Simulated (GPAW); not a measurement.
# RbBr with and without local fields

RbBr (space group Fm3̄m, No. 225); a = 6.854 Å. The run used LDA in GPAW, in the random-phase approximation with local fields, on a mesh of 12 × 12 × 12 k-points, with Lorentzian lines of 0.20 eV full width, widened afterwards by a Gaussian of 0.32 eV to dampen the ripples of the k-mesh.

The dashed curve comes from the same bands and matrix elements, but takes the inner field as uniform.

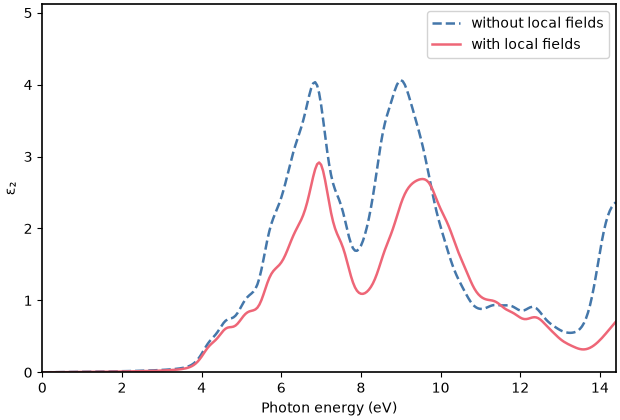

Local fields take the electrons' dielectric constant ε∞ from 2.94 to 2.47, a change of −16.1 %. Over the range shown they shrink the area under ε₂ by 28 %.

Small bumps, above all near the onset, can be left over from the k-mesh. Excitons are missing, so measured absorption is stronger near its onset. Since LDA tends to underestimate gaps, a measured spectrum probably starts at higher energy, and what the run absorbs below the true gap is an error of the functional.

Unless a measurement is named, the values are calculated.

Wall times in the study that this comes from, which may hold more runs than are used here (GPAW, LDA, RbBr, 2 atoms, cutoff 500 eV), all on 1 thread of Arm Neoverse V1, shared host:

| run | k-mesh | local-field cutoff | wall time |
| --- | --- | --- | --- |
| SCF | 6×6×6 | – | 5.2 s |
| states at fixed density | 12×12×12 | – | 2.4 min |
| dielectric function | 12×12×12 | 50 eV | 18 s |

Each time is that of one step. Some steps read the files of earlier runs, which need not all be listed here.
